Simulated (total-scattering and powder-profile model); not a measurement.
# Fe₂O₃: the same G(r) from short and from long data

Hematite (Fe₂O₃) in the trigonal space group R3̄c, a = 5.038 Å and c = 13.772 Å. G(r) was computed from the structure for neutrons, with the data cut at Q = 8, 12 and 25 Å⁻¹.

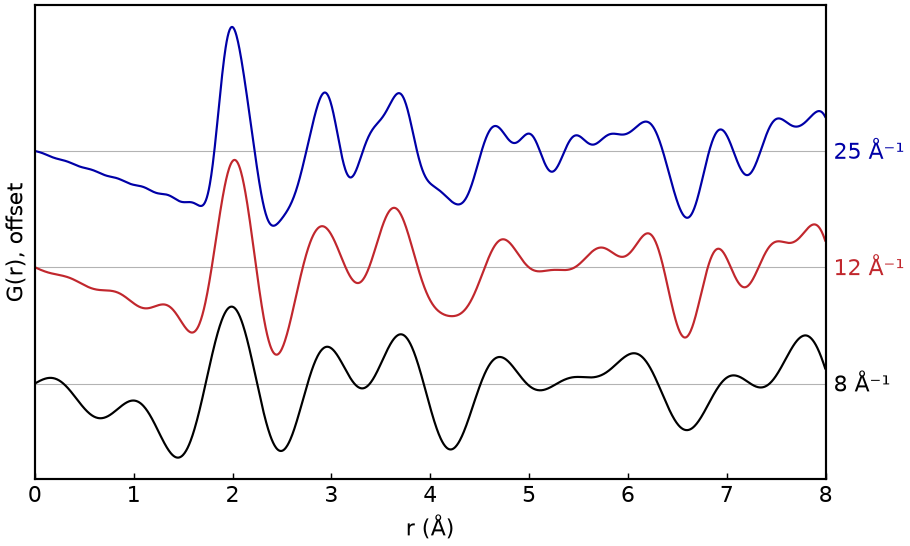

Two distances can be told apart only if they differ by about π/Q_max, which is 0.39 Å at 8 Å⁻¹ and 0.13 Å at 25 Å⁻¹. Thermal motion sets another limit: the pairs at the first distance alone give a peak about 0.22 Å wide, however far the data go. The cut also leaves ripples around every peak, with a period of about 2π/Q_max, 0.79 Å in the lowest curve. They are no distances, though they look like small peaks.
